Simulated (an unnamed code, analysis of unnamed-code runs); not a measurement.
## Does the charge change how S moves in CaLa2S4 (I-42d)?

One jump of S in CaLa2S4 (I-42d) at several charges. The case: V_S hop (3.3 Å).

Method: migration barriers of one hop by charge state from climbing-image bands, PBEsol; no image-charge correction, which largely cancels along a path, in analysis of the unnamed code runs 0.2.0.

## 1. The structure

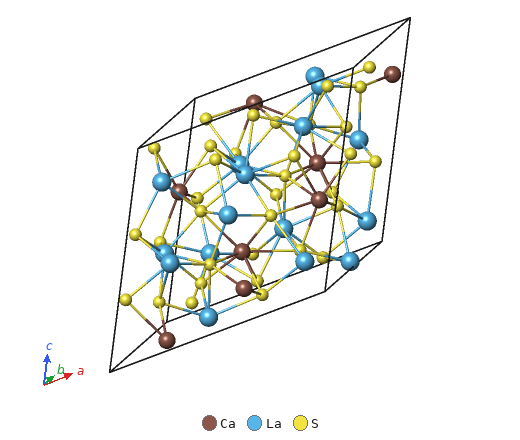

The starting structure, seen slightly off an axis (calcium brown, lanthanum blue, sulfur yellow). Some periodic images of atoms are drawn too.

The cell holds 55 atoms: 8 Ca, 16 La and 31 S. Cell: a = 12.120 Å, b = 12.120 Å, c = 12.088 Å, α = 60.1°, β = 60.1°, γ = 59.8°. It derives from CaLa2S4 (space group I-42d). Nearest the centre at fractional (0.527, 0.600, 0.721): S34 at 1.63 Å, La15 at 2.44 Å, La22 at 2.48 Å, La18 at 2.64 Å, S46 at 3.57 Å, S26 at 3.60 Å, Ca3 at 3.64 Å, Ca8 at 3.64 Å.

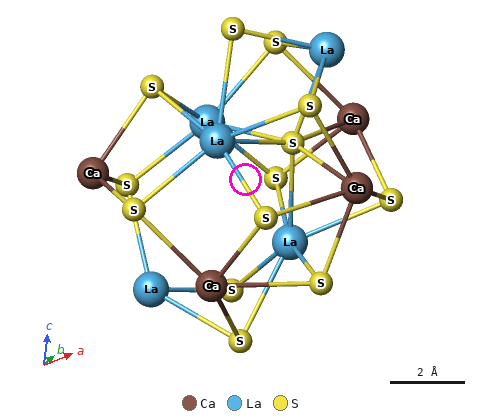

The atoms within 5 Å of the centre. A ring marks the middle of the ideal hop wherever no atom is near it.

As a file:

```xyz
55
Lattice="0.0000 8.5473 8.5929 8.5473 0.0000 8.5929 8.5473 8.5473 0.0000" Properties=species:S:1:pos:R:3 pbc="T T T"
Ca    0.0000    0.0000    0.0000
Ca    4.2736    4.2736    4.2965
Ca    8.5473    8.5473    8.5929
Ca   12.8209   12.8209   12.8894
Ca   12.8209    8.5473    6.4447
Ca    8.5473    4.2736   10.7412
Ca    4.2736    8.5473    6.4447
Ca    8.5473   12.8209   10.7412
La    7.4410    2.1368    5.3706
La   11.7146    6.4105    9.6671
La    7.4410   10.6841    5.3706
La   11.7146   14.9578    9.6671
La    2.1368    1.1063    3.2224
La    6.4105    5.3799    7.5188
La   10.6841    9.6536   11.8153
La   14.9578   13.9272   16.1118
La    9.6536    6.4105    5.3706
La   13.9272   10.6841    9.6671
La    1.1063    6.4105    5.3706
La    5.3799   10.6841    9.6671
La    6.4105    7.4410    3.2224
La   10.6841   11.7146    7.5188
La    6.4105    7.4410   11.8153
La   10.6841   11.7146   16.1118
S     9.1852    7.0307    2.5827
S     4.9116    2.7570    6.8792
S     9.1852    7.0307   11.1756
S     4.9116   11.3043    6.8792
S     7.0307    4.9116    4.7309
S    15.5780   13.4589   13.3239
S     2.7570    9.1852    9.0274
S     2.7570    3.6357    1.7138
S     7.0307    7.9093    6.0103
S    11.3043   12.1830   10.3067
S     7.0307    7.9093   14.6032
S    14.3376    7.9093    9.0274
S     1.5166    3.6357    4.7309
S     5.7903    7.9093    9.0274
S    10.0639   12.1830   13.3239
S     7.9093    2.7570    8.1585
S     3.6357    7.0307    3.8620
S     7.9093   11.3043    8.1585
S    12.1830   15.5780   12.4550
S     4.9116    1.5166    3.8620
S     9.1852    5.7903    8.1585
S    13.4589   10.0639   12.4550
S     9.1852   14.3376    8.1585
S     5.7903    4.9116    1.7138
S    10.0639    9.1852    6.0103
S     5.7903    4.9116   10.3067
S    10.0639    9.1852   14.6032
S    12.1830    5.7903    6.8792
S     7.9093   10.0639    2.5827
S     3.6357    5.7903    6.8792
S     7.9093   10.0639   11.1756
```

The cell's shortest repeat is 12.1 Å.

## 2. The bands

Climbing-image bands with the unnamed code at one point at (¼, ¼, ¼), on 1 × NVIDIA GB200 with 32 threads of Arm Neoverse V2, shared host:

| charge | moment (μB) | images | iterations | energies along the band (eV) | time |
| --- | --- | --- | --- | --- | --- |
| +2 | 0 | 5 | 4 | 0.00, 0.10, 0.29, 0.38, 0.29, 0.10, -0.01 | 21 s |
| 0 | 0 | 5 | 6 | 0.00, 0.35, 0.65, 0.72, 0.65, 0.31, 0.01 | 28 s |

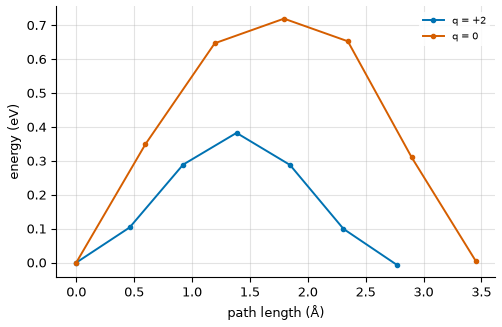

Energy along the path, by charge.

## 3. Barriers and rates

Arrhenius rates with an assumed prefactor of 1e13 per second. Table of hop rate by temperature:

```
temperature (K)  charge +2 (1/s)  charge +0 (1/s)
            200             2298           7.5e-6
            300            3.8e6             8.25
            400            1.5e8             8654
            600            6.1e9            9.1e6
            800           3.9e10            2.9e8
           1000           1.2e11            2.4e9
```

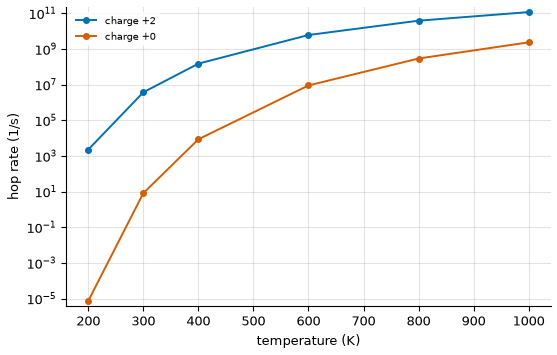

Hop rate against temperature.

## 4. Results

```
barrier at charge plus 2 : 0.38 eV
barrier at charge 0      : 0.72 eV
```

The barrier is lowest at charge +2 (0.38 eV) and highest at 0 (0.72 eV). No image-charge correction is applied. What this leaves open: one k-point off the zone centre stands for the whole zone; spin–orbit coupling, which can matter with heavy atoms, is left out.

[Logs are printed without paths, hosts, clocks, repeated set-up lines and the standing remarks that a program may print on its own settings, such as how far it seeks lower states.]

[Hosts, paths, dates, database ids (printed as entryN), source tags and the programs' standing remarks are cut or masked in the printed files.]
